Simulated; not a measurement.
## Run report: C8H, single-point calculation (part 1 of 2)

C8H (slab, 9 atoms in the cell), computed with DFT PBE+D3(BJ), scalar-relativistic, plane waves, PAW, PAW set soft_1, spin-polarised.

The structure derives from an entry of the Crystallography Open Database. Figures and captions count atoms from 1; the log counts them from 0 in places.

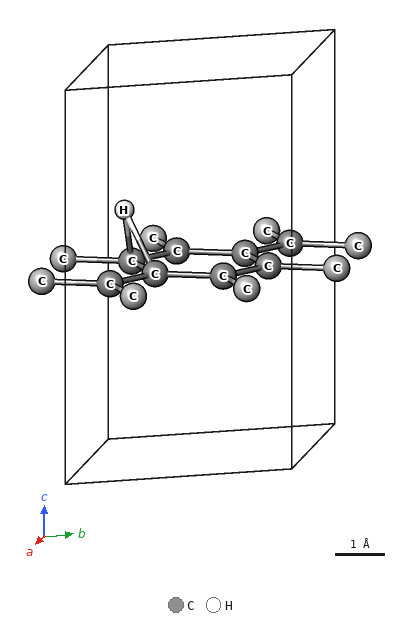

The structure as given in the input (ball-and-stick view of the cell of the calculation, with the vacuum cut short, seen slightly off an axis; neighbours outside the cell are drawn fainter). An atom can appear more than once, as a periodic image.

**Input**
```yaml
crystal:
  lattice:
    - [4.9313048824, -1.0e-10, 0.0]
    - [-2.4656524412, 4.270635302, 0.0]
    - [0.0, 0.0, 17.0000331944]
  atoms:
    - { symbol: C, position: [0.3333333333, 0.1666666667, 0.2352956108] }
    - { symbol: C, position: [0.3333333333, 0.6666666667, 0.2352956108] }
    - { symbol: C, position: [0.8333333333, 0.1666666667, 0.2352956108] }
    - { symbol: C, position: [0.8333333333, 0.6666666667, 0.2352956108] }
    - { symbol: C, position: [0.1666666667, 0.3333333333, 0.2352936582] }
    - { symbol: C, position: [0.1666666667, 0.8333333333, 0.2352936582] }
    - { symbol: C, position: [0.6666666667, 0.3333333333, 0.2352936582] }
    - { symbol: C, position: [0.6666666667, 0.8333333333, 0.2352936582] }
    - { symbol: H, position: [0.5, 0.1666666667, 0.3076484107], spin: 1.0 }
basis:
  ecutwfc: 420
kpoints:
  mp_grid: { grid: [6, 6, 1] }
hamiltonian:
  xc: pbe
  pseudopotentials: { kind: paw, paw: { folder: soft_1 } }
  dispersion: d3bj
scf:
  occupations: { method: gaussian, width: 0.1 }
output:
  forces: true
  eigenvalues: true
  populations: true
  write_density: true
  write_potential: true
  elf: true
  volumetric_format: npy
magnetization:
  spin_polarized: true
efield:
  axis: 3
  dipole_correction: true
  ramp_width: 0.04
```

Launched with:
```bash
dft run input.yaml --threads 1 --pin off --max-ram 3072MiB --backend cpu --events-out ev --progress --plain --runs-dir out
```

**Log**
```
Warning: the atoms were moved onto the symmetric positions of the space group found under crystal.symmetry.tolerance 1.0e-5 (fractional; no operation is sought that the atoms, as they stand in a round, miss by more than twice it, and no atom is moved by as much as it), and the run uses the moved positions. Before a round's move an operation carried an atom to 3.32e-5 Å from where it should land, the largest such distance. Atom 0 (counting from 0) moved farthest, by 1.66e-5 Å; the longest move in fractions of the cell, of whichever atom, is 0.09 of the tolerance, in 1 round. To run the atoms as typed, lower crystal.symmetry.tolerance until the operations that they miss are no longer found, or set crystal.symmetry.detect: false (a key that needs symmetry detection or time reversal refuses this as the deck is read). The positions used, in the order of the run's atom list: position: [0.3333333333, 0.16666666665000002, 0.2352946345]; position: [0.3333333333, 0.6666666666500001, 0.2352946345]; position: [0.8333333333, 0.16666666665000004, 0.2352946345]; position: [0.8333333333, 0.66666666665, 0.2352946345]; position: [0.1666666667, 0.33333333335, 0.2352946345]; position: [0.1666666667, 0.83333333335, 0.2352946345]; position: [0.6666666667, 0.33333333335000004, 0.2352946345]; position: [0.6666666667, 0.83333333335, 0.2352946345]; position: [0.5, 0.1666666667, 0.3076484107]; The lattice was moved too: crystal.lattice keeps the space group found at crystal.symmetry.tolerance 1.0e-5 only nearly: the operation that it misses by the most changes a squared length by the fraction 2.62e-11. The run uses the lattice that is a stretch of the typed one, with no rotation, onto the one that keeps every operation to a double's rounding (on a very oblique basis the stretch itself rounds by more); the deck's lattice vector that moved farthest moved by 3.23e-11 Å. To run the lattice as typed, set crystal.symmetry.detect: false, as for the atoms. crystal.lattice made exact, in Å and degrees: [[4.931304882372013, -8.384150894666839e-11, 0.0], [-2.4656524411720127, 4.270635302016158, 0.0], [0.0, 0.0, 17.0000331944]]. Pasted over the deck's crystal.lattice, beside positions in fractional coordinates, it runs the same cell (given as lengths and angles, that cell in the form's own orientation, a rigid turn of the misfit's size from the one run here, for which a checkpoint.post_process_only pass over this run's state can be refused: where this run relaxes nothing, give such a pass this deck's own crystal.lattice, as typed; behind a relaxation, as crystal.lattice, the state's own cell, identity.cell in its checkpoint.json), and a matrix so pasted ends this notice, except on a very skew basis of the lattice, where the rounding of the pasted numbers themselves can read as a misfit: the cell is then moved again, and that move is told again. The lattice as run is in this notice's lattice.as_run_ang field (Run.prep()["deck_notices"] in Python, the deck_notice line of an events file, deck_notices of dft run --dry-run=json, or deck_notices in record.json in the deck's checkpoint.write directory).
Engine: dft, x86_64-unknown-linux-gnu
Pseudopotentials: kind: paw
Pseudopotential: C, paw, valence charge 4, recommended cutoff 420 eV (normal), [file]
Pseudopotential: H, paw, valence charge 1, recommended cutoff 420 eV (normal), [file]
Functional definition: PBE
  parameter kappa = 0.804
  parameter beta = 0.06672455060314922
  exchange = pbe_x(kappa = kappa, mu = beta*pi^2/3)
  correlation = pbe_c(beta = beta)
Crystal: 9 atoms, lattice volume = 358.017 Å³
Basis set: ecut = 420 eV, 6999 PW (Γ), exchange–correlation on 72×72×240 points (8 copies of the dense FFT grid, shifted against one another)
Bands: 26, of which v1, the nominal top of the filled ones, is band 17 counted from 1 (16 counted from 0)
Symmetry: 2 space group operations
k-points: 13 of 36 (time reversal used)
Non-local potential: C, projectors of the file, l = 0: 2, l = 1: 2, l = 2: 1
Non-local potential: H, projectors of the file, l = 0: 2, l = 1: 1
PAW form: soft (Blöchl's): semilocal exchange-correlation on the pseudo side does not see the compensation charge
PAW one-centre angular grid: C, 110 points (default); XC on 64 Gauss nodes
PAW one-centre angular grid: H, 110 points (default); XC on 64 Gauss nodes
Initial density: superposition of atomic densities (neutral atoms: chi_scale 0, normalization atom)
Starting moments: Σ|m| = 1 μB on 1 of 9 sites
Initial wavefunctions: pseudopotential atomic-orbital guess
Functional: x = pbe(κ = 0.804, μ = 0.2195149727645171), c = pbe(β = 0.06672455060314922)
SCF iter   1: F=—  HF=-2026.114700 eV  |F-HF|=—  |Δ(HF+E_count)|=         —  Δρ=3.15e-2 (↑3.15e-2 ↓2.89e-2)  dr2=1.32e1  dr2_m=2.33e-1  M=0.242 μB ∫|m|=0.371 μB  β_m=0.30  ethr=3.10e-3  p=0.000 e·Å  D=9.55e-7 V/Å  ΔV_dip=-0.00 eV  dr2_dipole=7.36e-2  V_vac-E_F(+/−)=7.18/7.18 eV  ⟨swp⟩=9.6  Hψ=4300  notcnv=0  defer=24
efield: sawtooth ramp at fractional position 0.7515 (placed from the atoms, in the widest stretch of the axis that holds none; the zero of the levels goes with the place), width 0.0400; the density the first Hamiltonian is built on has a dipole p = 0.000 e·Å; the dipole correction subtracts the counter field D = 9.55e-7 V/Å, which shifts the + side's vacuum level by -0.00 eV against the − side's; the planar-averaged density in the ramp window peaks in size at 5.4e-7 e/Å³
preconditioner: auto → LDOS  [metal: Δε(μ)=0.078 eV  Ē_g=16.243 eV  σ=0.100 eV  W_gap=0.39  n_scr=38 (ndim 8)  ℏωp=11.3 eV  f_vac=0.725  D(μ)=2.42/eV (n_scr^D=4)]
spin=Collinear: LDOS preconditioning applied to the charge; magnetization (m = ρ↑ − ρ↓) channel mixes plain (no charge-response kernel on spin).
SCF iter   2: F=—  HF=-2023.489186 eV  |F-HF|=—  |Δ(HF+E_count)|=    2.63e0  Δρ=2.16e-2 (↑2.16e-2 ↓1.94e-2)  dr2=6.41e0  dr2_m=1.29e-1  M=0.258 μB ∫|m|=0.357 μB  β_m=0.30  ethr=3.10e-3  p=0.007 e·Å  D=3.42e-3 V/Å  ΔV_dip=-0.06 eV  dr2_dipole=4.67e-2  V_vac-E_F(+/−)=6.00/6.06 eV  ⟨swp⟩=2.4  Hψ=1409  notcnv=0  defer=105  κ⁻¹=1.0e0(r=1)
SCF iter   3: F=—  HF=-2021.038877 eV  |F-HF|=—  |Δ(HF+E_count)|=    2.45e0  Δρ=6.69e-3 (↑6.69e-3 ↓5.53e-3)  dr2=1.69e-1  dr2_m=5.08e-2  M=0.375 μB ∫|m|=0.438 μB  β_m=0.30  ethr=3.10e-3  p=0.031 e·Å  D=1.55e-2 V/Å  ΔV_dip=-0.26 eV  dr2_dipole=2.38e-3  V_vac-E_F(+/−)=3.44/3.71 eV  ⟨swp⟩=5.8  Hψ=2169  notcnv=0  defer=94  κ⁻¹=1.3e-3(r=2)
SCF iter   4: F=—  HF=-2021.226230 eV  |F-HF|=—  |Δ(HF+E_count)|=   1.87e-1  Δρ=4.14e-3 (↑4.14e-3 ↓3.12e-3)  dr2=4.39e-2  dr2_m=3.43e-2  M=0.325 μB ∫|m|=0.384 μB  β_m=0.30  ethr=5.11e-4  p=0.037 e·Å  D=1.87e-2 V/Å  ΔV_dip=-0.32 eV  dr2_dipole=6.26e-4  V_vac-E_F(+/−)=3.39/3.71 eV  ⟨swp⟩=3.0  Hψ=1234  notcnv=0  defer=92  κ⁻¹=3.0e-4(r=3)
SCF iter   5: F=—  HF=-2021.267142 eV  |F-HF|=—  |Δ(HF+E_count)|=   4.09e-2  Δρ=3.01e-3 (↑3.01e-3 ↓2.46e-3)  dr2=7.95e-3  dr2_m=2.27e-2  M=0.293 μB ∫|m|=0.346 μB  β_m=0.30  ethr=1.33e-4  p=0.041 e·Å  D=2.05e-2 V/Å  ΔV_dip=-0.35 eV  dr2_dipole=1.94e-5  V_vac-E_F(+/−)=3.25/3.60 eV  ⟨swp⟩=2.7  Hψ=1045  notcnv=0  defer=92  κ⁻¹=6.1e-5(r=4)
SCF iter   6: F=—  HF=-2021.288728 eV  |F-HF|=—  |Δ(HF+E_count)|=   2.16e-2  Δρ=2.23e-3 (↑2.23e-3 ↓2.09e-3)  dr2=1.96e-3  dr2_m=1.49e-2  M=0.273 μB ∫|m|=0.319 μB  β_m=0.30  ethr=2.41e-5  p=0.038 e·Å  D=1.92e-2 V/Å  ΔV_dip=-0.33 eV  dr2_dipole=2.57e-6  V_vac-E_F(+/−)=3.22/3.55 eV  ⟨swp⟩=2.5  Hψ=1160  notcnv=0  defer=92  κ⁻¹=3.0e-6(r=5)
SCF iter   7: F=—  HF=-2021.299556 eV  |F-HF|=—  |Δ(HF+E_count)|=   1.08e-2  Δρ=1.89e-3 (↑1.89e-3 ↓1.69e-3)  dr2=4.66e-4  dr2_m=1.04e-2  M=0.250 μB ∫|m|=0.292 μB  β_m=0.30  ethr=5.95e-6  p=0.038 e·Å  D=1.93e-2 V/Å  ΔV_dip=-0.33 eV  dr2_dipole=7.50e-6  V_vac-E_F(+/−)=3.26/3.59 eV  ⟨swp⟩=2.1  Hψ=1156  notcnv=0  defer=92  κ⁻¹=3.0e-6(r=6)
SCF iter   8: F=—  HF=-2021.308208 eV  |F-HF|=—  |Δ(HF+E_count)|=   8.65e-3  Δρ=1.52e-3 (↑1.52e-3 ↓1.42e-3)  dr2=1.08e-4  dr2_m=7.07e-3  M=0.235 μB ∫|m|=0.272 μB  β_m=1.05  ethr=1.41e-6  p=0.038 e·Å  D=1.93e-2 V/Å  ΔV_dip=-0.33 eV  dr2_dipole=1.48e-6  V_vac-E_F(+/−)=3.26/3.59 eV  ⟨swp⟩=2.5  Hψ=1193  notcnv=0  defer=92
Mixer restart at iter 8: flushing history
spin-set hold released at iteration 8 (site moments contracting): the magnetisation degrees of freedom join the quasi-Newton model from the next iteration; the mixer history was flushed
SCF iter   9: F=—  HF=-2021.322635 eV  |F-HF|=—  |Δ(HF+E_count)|=   1.44e-2  Δρ=7.90e-4 (↑7.90e-4 ↓6.04e-4)  dr2=3.86e-4  dr2_m=1.56e-3  M=0.172 μB ∫|m|=0.196 μB  β_m=0.42  ethr=3.28e-7  p=0.038 e·Å  D=1.92e-2 V/Å  ΔV_dip=-0.33 eV  dr2_dipole=1.79e-5  V_vac-E_F(+/−)=3.24/3.57 eV  ⟨swp⟩=3.5  Hψ=1516  notcnv=0  defer=92
density mixer auto → msr1: a metal under ldos (density of states about μ 0.50 of a free-electron gas's, 38 screened modes)
SCF iter  10: F=—  HF=-2021.327887 eV  |F-HF|=—  |Δ(HF+E_count)|=   5.25e-3  Δρ=4.64e-4 (↑4.64e-4 ↓3.29e-4)  dr2=5.19e-4  dr2_m=4.56e-4  M=0.101 μB ∫|m|=0.117 μB  β_m=0.71  ethr=3.28e-7  p=0.039 e·Å  D=1.95e-2 V/Å  ΔV_dip=-0.33 eV  dr2_dipole=3.24e-5  V_vac-E_F(+/−)=3.22/3.56 eV  ⟨swp⟩=3.4  Hψ=1487  notcnv=0  defer=90
SCF iter  11: F=—  HF=-2021.330754 eV  |F-HF|=—  |Δ(HF+E_count)|=   2.87e-3  Δρ=1.34e-4 (↑9.42e-5 ↓1.34e-4)  dr2=1.08e-4  dr2_m=2.85e-5  M=0.012 μB ∫|m|=0.014 μB  β_m=0.79  ethr=3.28e-7  p=0.041 e·Å  D=2.06e-2 V/Å  ΔV_dip=-0.35 eV  dr2_dipole=4.70e-6  V_vac-E_F(+/−)=3.20/3.55 eV  ⟨swp⟩=3.3  Hψ=1533  notcnv=0  defer=89
SCF iter  12: F=—  HF=-2021.330835 eV  |F-HF|=—  |Δ(HF+E_count)|=   8.11e-5  Δρ=3.69e-5 (↑2.43e-5 ↓3.69e-5)  dr2=1.35e-5  dr2_m=1.16e-6  M=-0.002 μB ∫|m|=0.003 μB  β_m=0.87  ethr=3.26e-7  p=0.041 e·Å  D=2.09e-2 V/Å  ΔV_dip=-0.36 eV  dr2_dipole=7.08e-7  V_vac-E_F(+/−)=3.20/3.56 eV  ⟨swp⟩=2.1  Hψ=1083  notcnv=0  defer=85
SCF iter  13: F=—  HF=-2021.330804 eV  |F-HF|=—  |Δ(HF+E_count)|=   3.07e-5  Δρ=1.47e-5 (↑1.47e-5 ↓1.28e-5)  dr2=3.40e-6  dr2_m=9.53e-8  M=-0.000 μB ∫|m|=0.000 μB  β_m=0.93  ethr=4.08e-8  p=0.042 e·Å  D=2.10e-2 V/Å  ΔV_dip=-0.36 eV  dr2_dipole=1.14e-7  V_vac-E_F(+/−)=3.20/3.56 eV  ⟨swp⟩=2.2  Hψ=957  notcnv=0  defer=85
SCF iter  14: F=—  HF=-2021.330804 eV  |F-HF|=—  |Δ(HF+E_count)|=   2.84e-7  Δρ=6.27e-6 (↑4.66e-6 ↓6.27e-6)  dr2=3.29e-7  dr2_m=5.02e-8  M=-0.001 μB ∫|m|=0.001 μB  β_m=0.96  ethr=1.03e-8  p=0.042 e·Å  D=2.10e-2 V/Å  ΔV_dip=-0.36 eV  dr2_dipole=1.68e-8  V_vac-E_F(+/−)=3.20/3.56 eV  ⟨swp⟩=2.3  Hψ=950  notcnv=0  defer=85
SCF iter  15: F=—  HF=-2021.330805 eV  |F-HF|=—  |Δ(HF+E_count)|=   3.98e-7  Δρ=2.16e-6 (↑1.97e-6 ↓2.16e-6)  dr2=1.74e-8  dr2_m=1.07e-8  M=-0.000 μB ∫|m|=0.000 μB  β_m=0.96  ethr=3.03e-10  p=0.042 e·Å  D=2.10e-2 V/Å  ΔV_dip=-0.36 eV  dr2_dipole=5.18e-11  V_vac-E_F(+/−)=3.20/3.56 eV  ⟨swp⟩=25.4  Hψ=6841  notcnv=0
SCF iter  16: F=—  HF=-2021.330805 eV  |F-HF|=—  |Δ(HF+E_count)|=   9.16e-8  Δρ=6.68e-7 (↑6.05e-7 ↓6.68e-7)  dr2=1.83e-9  dr2_m=1.08e-9  M=-0.000 μB ∫|m|=0.000 μB  β_m=0.98  ethr=5.27e-11  p=0.042 e·Å  D=2.10e-2 V/Å  ΔV_dip=-0.36 eV  dr2_dipole=8.66e-11  V_vac-E_F(+/−)=3.20/3.56 eV  ⟨swp⟩=14.2  Hψ=4824  notcnv=0
SCF iter  17: F=-2021.330805 eV  HF=-2021.330805 eV  |F-HF|=5.24e-10  |Δ(HF+E_count)|=   3.24e-9  Δρ=1.26e-7 (↑1.21e-7 ↓1.26e-7)  dr2=1.32e-10  dr2_m=2.80e-11  M=-0.000 μB ∫|m|=0.000 μB  ethr=5.54e-12  p=0.042 e·Å  D=2.10e-2 V/Å  ΔV_dip=-0.36 eV  dr2_dipole=4.49e-12  V_vac-E_F(+/−)=3.20/3.56 eV  ⟨swp⟩=8.5  Hψ=3889  notcnv=0
SCF 1 converged in 17 iterations: F = -2021.330805 eV  dr2 = 1.32e-10
  greatest PAW one-centre occupation: 0.675 electrons in one spin orbital (limit 2), on the C atom at site 6 (counted from 0), in its partial waves of l = 0
```

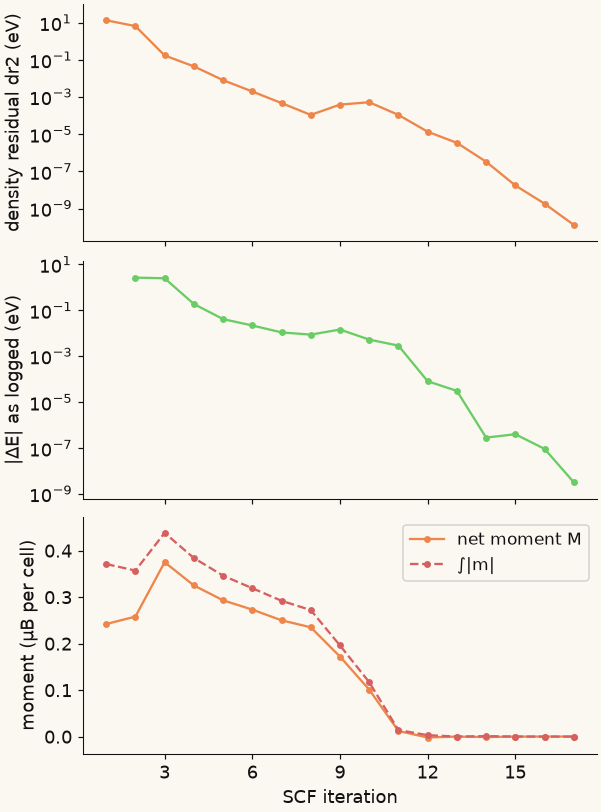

Convergence of the self-consistent field: density residual dr2, size of the energy change and magnetic moment against the SCF iteration. The residual comes down, with one marked jump up, by a factor of about 4, at step 9. The net moment goes from 0.2 to 0.0 μB per cell, and ∫|m| falls to zero.

Timing: the PBE+D3(BJ) single point behind this (9 atoms in its input) took 14 s (wall time) on one thread of AMD EPYC 9R45 (Zen 5), with a peak memory of 0.64 GiB. The host was shared, and the program was a development build.
